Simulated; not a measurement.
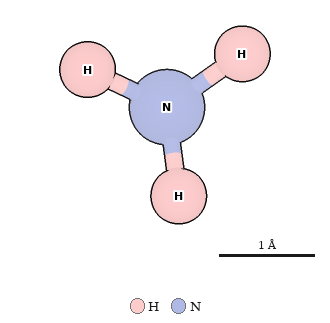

Fig. 1: The starting structure (ball-and-stick view, seen on its broad side).

## Geometry relaxation of NH₃

NH₃, computed with RKS PBE0-D4/def2-TZVP.

Figures and captions count atoms from 1; the log counts them from 0 in places.

**The input**
```yaml
crystal:
  periodic: [false, false, false]
  atoms:
    - {symbol: H, position_ang: [0.692964, 1.901180, 0.374698]}
    - {symbol: N, position_ang: [-0.224160, 1.707394, -0.011288]}
    - {symbol: H, position_ang: [-0.894595, 1.707857, 0.749051]}
    - {symbol: H, position_ang: [-0.465548, 2.461095, -0.644763]}
basis:
  gaussian: {orbitals: def2-TZVP}
hamiltonian: {xc: pbe0, dispersion: d4}
relax: {f_tol: 0.005, max_steps: 200}
```

Machine: 4 threads of Arm Neoverse V2, 23 GiB of memory available, shared host.

Launch command:
```bash
dft run in.yaml --threads 4 --pin off --events-out ev --progress --plain --max-ram 9574MiB
```

**Output**
```
Functional definition: PBE0
  name "PBE0"
  cite "Adamo & Barone, J. Chem. Phys. 110, 6158 (1999) doi:10.1063/1.478522"
  cite "Perdew, Burke & Ernzerhof, Phys. Rev. Lett. 77, 3865 (1996) doi:10.1103/PhysRevLett.77.3865"
  parent pbe
  parameter a = 0.25
  parameter kappa = 0.804
  parameter beta = 0.06672455060314922
  exchange = (1 - a)*pbe_x(kappa = kappa, mu = beta*pi^2/3) + a*exact_x
  correlation = pbe_c(beta = beta)
287 factors; their error is unknown
mean field evaluation 1: about -1532.4504 eV, gradient 5.4e1 eV
mean field evaluation 2: about -1527.9915 eV, gradient 6.8e1 eV
mean field evaluation 4: about -1537.7989 eV, gradient 1.3e-1 eV
mean field evaluation 8: about -1537.7973 eV, gradient 2.2e-1 eV
mean field -1537.79732171 eV, -56.5130092163 hartree, gradient 2.5e-5 eV, S^2 0.000000; 0 other end points of the search recorded, 0 dependent functions left out
the calculation of the forces begins
reference -1537.79733808 eV, -56.5130098180 hartree; 5, 5 occupied and 44, 44 virtual orbitals, 287 factors
relax step   1: F+E_penalty+E_count = -1537.80642623 eV  Δ(F+E_penalty+E_count) = +0.000e0 eV  max|allowed force component| = 1.259e-1 eV/Å  Δτ_max = 0.0000 Å  (20 SCF iters, accepted)
these checks for a lower state are left out or cut short: starts, cluster_reference, orbital_swaps, neighbouring_geometries, increment
287 factors; their error is unknown
mean field evaluation 16: about -1537.8005 eV, gradient 3.9e-4 eV
mean field -1537.79885205 eV, -56.5130654555 hartree, gradient 8.6e-6 eV, S^2 0.000000; 0 other end points of the search recorded, 0 dependent functions left out
the calculation of the forces begins
reference -1537.79886838 eV, -56.5130660555 hartree; 5, 5 occupied and 44, 44 virtual orbitals, 287 factors
relax step   2: F+E_penalty+E_count = -1537.80795413 eV  Δ(F+E_penalty+E_count) = -1.528e-3 eV  max|allowed force component| = 7.478e-2 eV/Å  Δτ_max = 0.0053 Å  (26 SCF iters, accepted)
these checks for a lower state are left out or cut short: starts, cluster_reference, orbital_swaps, neighbouring_geometries, increment
287 factors; their error is unknown
mean field -1537.79928601 eV, -56.5130814031 hartree, gradient 8.6e-6 eV, S^2 0.000000; 0 other end points of the search recorded, 0 dependent functions left out
the calculation of the forces begins
reference -1537.79930230 eV, -56.5130820017 hartree; 5, 5 occupied and 44, 44 virtual orbitals, 287 factors
relax step   3: F+E_penalty+E_count = -1537.80839665 eV  Δ(F+E_penalty+E_count) = -4.425e-4 eV  max|allowed force component| = 3.057e-2 eV/Å  Δτ_max = 0.0056 Å  (26 SCF iters, accepted)
these checks for a lower state are left out or cut short: starts, cluster_reference, orbital_swaps, neighbouring_geometries, increment
287 factors; their error is unknown
mean field evaluation 32: about -1537.7993 eV, gradient 4.9e-5 eV
mean field -1537.79931154 eV, -56.5130823414 hartree, gradient 8.6e-6 eV, S^2 0.000000; 0 other end points of the search recorded, 0 dependent functions left out
the calculation of the forces begins
reference -1537.79932782 eV, -56.5130829397 hartree; 5, 5 occupied and 44, 44 virtual orbitals, 287 factors
relax step   4: F+E_penalty+E_count = -1537.80842727 eV  Δ(F+E_penalty+E_count) = -3.062e-5 eV  max|allowed force component| = 2.762e-4 eV/Å  Δτ_max = 0.0015 Å  (26 SCF iters, accepted)
```

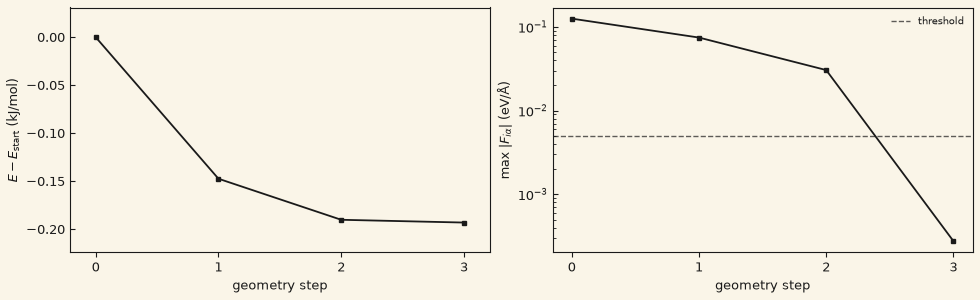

Fig. 2: Progress of the relaxation, step by step (the first geometry is step 0 here and step 1 in the log). The energy falls by 0.19 kJ/mol in 3 geometry steps. The largest force component goes from 0.13 to 0.00028 eV/Å. The largest move after the best rigid fit is that of N2, 0.012 Å. Largest moves by element: N 0.012 Å, H 0.009 Å. (Atoms are counted from 1 in the order of the input.)

```
287 factors; their error is unknown
mean field -1537.79931154 eV, -56.5130823414 hartree, gradient 8.6e-6 eV, S^2 0.000000; 1 other end points of the search recorded, 0 dependent functions left out
the calculation of the forces begins
reference -1537.79932782 eV, -56.5130829397 hartree; 5, 5 occupied and 44, 44 virtual orbitals, 287 factors
Total energy: -1537.80844355 eV, -56.5134179363 hartree
Atom 0 at     0.685305     1.905686     0.375212 Å, force     0.000160     0.000068     0.000032 eV/Å
Atom 1 at    -0.224339     1.696651    -0.017398 Å, force     0.000035    -0.000276    -0.000059 eV/Å
Atom 2 at    -0.888757     1.713921     0.746499 Å, force    -0.000147     0.000042     0.000097 eV/Å
Atom 3 at    -0.463548     2.461268    -0.636614 Å, force    -0.000049     0.000167    -0.000069 eV/Å
Dipole moment:     0.001881     0.309976     0.168072 e Å
```

**Trajectory as extended XYZ (Å, eV, eV/Å), 4 frames, from step=1 to step=4**
```
4
Properties=species:S:1:pos:R:3:forces:R:3 step=1 energy=-1537.80643
H     0.6930    1.9012    0.3747   -0.1259   0.0339  -0.0144
N    -0.2242    1.7074   -0.0113   -0.0024  -0.0531  -0.0362
H    -0.8946    1.7079    0.7491    0.0949   0.0597  -0.0647
H    -0.4655    2.4611   -0.6448    0.0335  -0.0405   0.1153
4
Properties=species:S:1:pos:R:3:forces:R:3 step=2 energy=-1537.80795
H     0.6883    1.9033    0.3746   -0.0131   0.0268   0.0132
N    -0.2242    1.7028   -0.0139   -0.0022  -0.0748  -0.0452
H    -0.8910    1.7109    0.7471    0.0113   0.0293   0.0079
H    -0.4643    2.4605   -0.6401    0.0040   0.0187   0.0241
4
Properties=species:S:1:pos:R:3:forces:R:3 step=3 energy=-1537.80840
H     0.6855    1.9052    0.3750    0.0153   0.0081   0.0091
N    -0.2243    1.6980   -0.0167   -0.0002  -0.0306  -0.0165
H    -0.8889    1.7134    0.7464   -0.0111   0.0049   0.0153
H    -0.4636    2.4609   -0.6370   -0.0040   0.0175  -0.0079
4
Properties=species:S:1:pos:R:3:forces:R:3 step=4 energy=-1537.80843
H     0.6853    1.9057    0.3752    0.0002   0.0001   0.0000
N    -0.2243    1.6967   -0.0174    0.0000  -0.0003  -0.0001
H    -0.8888    1.7139    0.7465   -0.0001   0.0000   0.0001
H    -0.4635    2.4613   -0.6366    0.0000   0.0002  -0.0001
```

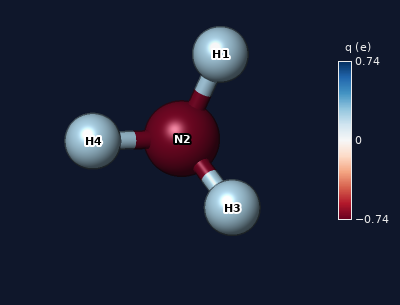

Fig. 3: Mulliken charges, as the colour of each atom (ball-and-stick view, seen on its broad side; atoms are numbered from 1 in the order of the input). By element: H +0.23 and N −0.70 e.

**Key numbers**

- outcome: converged
- total energy: −1537.8084 eV
- mean-field energy: −1537.7993 eV
- dispersion energy: −0.0091 eV
- SCF solution under orbital rotations: stable
- largest force (length of the vector) at the end: under 0.001 eV/Å
- dipole moment: 1.69 D
- wall time: 0.75 s (CPU time 2.1 s)
- peak memory: 0.53 GiB
